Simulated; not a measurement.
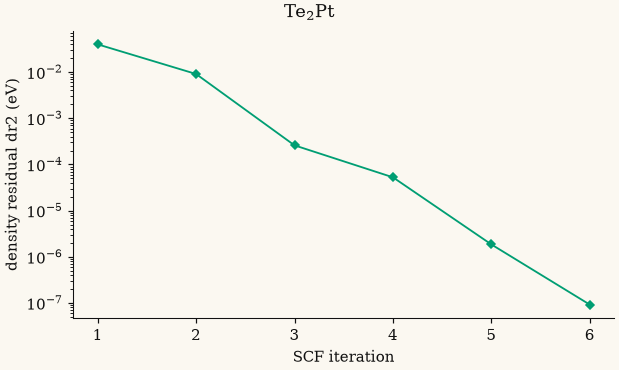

The plot shows the SCF iterations of a calculation: density residual dr2. The starting density is a sum of atomic densities corrected by a trained network.

Te2Pt (3 atoms in the cell), run with an electronic-structure code.

```
crystal:
  lattice:
    - [4.047593592765, 0.0, 0.0]
    - [-2.023796796383, 3.50531887553, 0.0]
    - [0.0, 0.0, 5.5283726435]
  atoms:
    - { symbol: Te, position: [0.3333333333333, 0.6666666666667, 0.246792164] }
    - { symbol: Te, position: [0.6666666666667, 0.3333333333333, 0.753207836] }
    - { symbol: Pt, position: [0.0, 0.0, 0.0] }
basis:
  ecutwfc: 500
  ecutrho_ratio: 2
kpoints:
  mp_grid: { grid: [10, 10, 6] }
hamiltonian:
  xc: r2scan
scf:
  occupations: { method: gaussian, width: 0.05 }
  max_iter: 50
output:
  forces: true
  stress: true
```

Command:
```bash
dft run input.yaml --threads 4 --pin off --max-ram 7168MiB --backend cpu --events-out ev --progress --plain --runs-dir out
```

Did the calculation converge?

Answer. Converged, in 6 iterations. The residual falls at every step.

Read the residual at the first and at the last step drawn.

Answer. It starts near 0.04 and ends near 9 × 10⁻⁸ eV.

Is anything amiss with this input?

Answer. The input holds an odd setting (a density cutoff under four times that of the waves). The SCF closed; whether the result suffers can't be told from this run alone.

Run time: the run behind this (3 atoms in its input) took 1.9 s (wall time) on 4 threads of AMD EPYC 9R45 (Zen 5), with a peak memory of 0.68 GiB. The host was shared, so the time is rough. The program was a development build.
